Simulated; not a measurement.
# Absorption coefficient of LiTaO₃

LiTaO₃ in the trigonal space group R3c, a = 5.154 Å and c = 13.783 Å. The run used PBEsol, for independent particles, on a mesh of 6 × 6 × 6 k-points with the bands interpolated in between, with Gaussian lines of 0.17 eV full width. The curve follows from the dielectric function for the field along the optic axis.

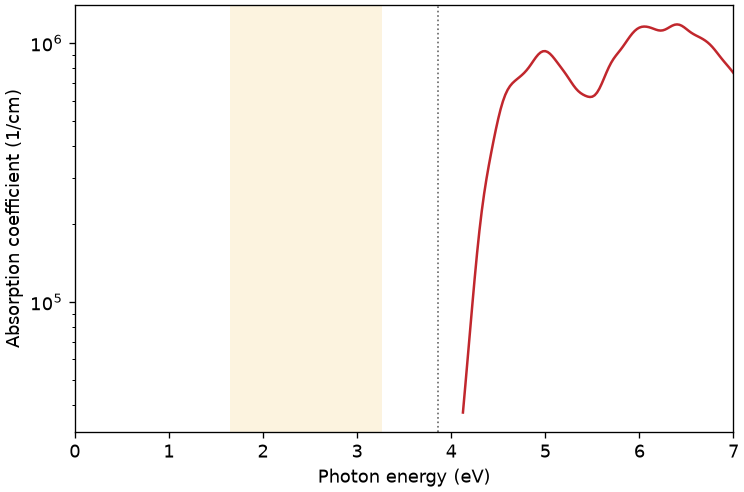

The dotted line marks the smallest vertical gap, 3.86 eV. The absorption curve is drawn from 4.1 eV on, since nearer the gap the width of the lines shapes it. At 5.0 eV the coefficient is 930000 per cm, so the intensity falls to 1/e within 10.7 nm. Visible light is shaded. All of it lies below the calculated gap, so a perfect crystal would be colourless at this level.

The attraction between electron and hole is left out; it would move strength to lower energies. Local fields are left out too. The gap of PBEsol is as a rule too small: direct transitions that show just above it here may need more energy in the real crystal. Spin–orbit coupling, sizeable for Ta, isn't included.

Run time: 51 s on 4 threads of Arm Neoverse V1, shared host (SCF, optical response and bands, PBEsol, LiTaO3, 10 atoms, k-mesh 5×5×5, cutoff 420 eV, dense mesh 6×6×6).
